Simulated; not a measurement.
# Relaxation around Li on the V site in LiMgVO₄

Li on the V site in LiMgVO₄, a crystal with space group Cmcm: charge state −2, in a supercell of 56 atoms whose total spin moment was set to 2 μB. The atoms were relaxed with PBEsol.

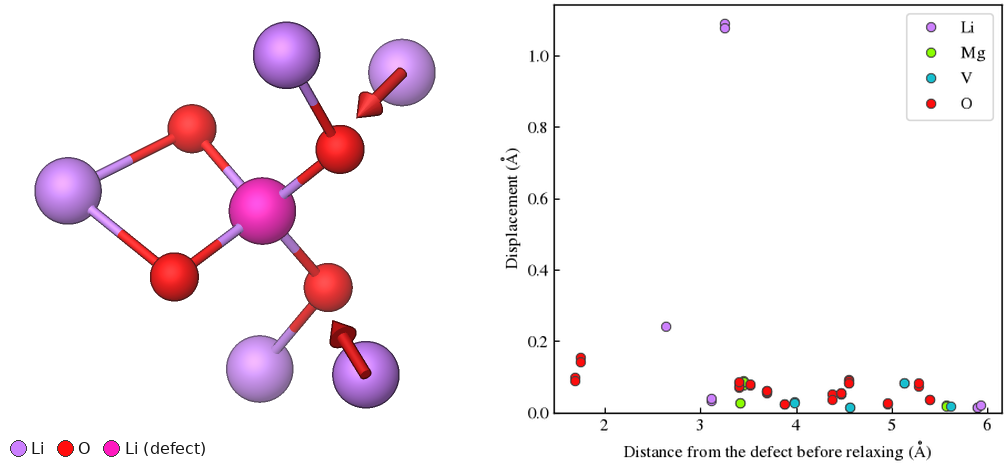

Left: the surroundings of the defect before relaxing, with arrows that show the displacements. Right: how far each other atom moves.

The nearest neighbours of the Li atom are four O. Their distance from it grows from 1.71 to 1.83 Å on average. Li itself leaves the site's centre by 0.16 Å. The largest displacement of another atom is 1.09 Å; beyond 4.2 Å, half the shortest distance between a defect and its periodic image, no atom moves by more than 0.10 Å.

Run time: 3.3 min on 4 threads of Arm Neoverse V2, shared host (relaxation of atoms, PBEsol, spin-polarised, Li9Mg8V7O32, 56 atoms, charge -2, k-mesh 1×1×1, cutoff 420 eV).
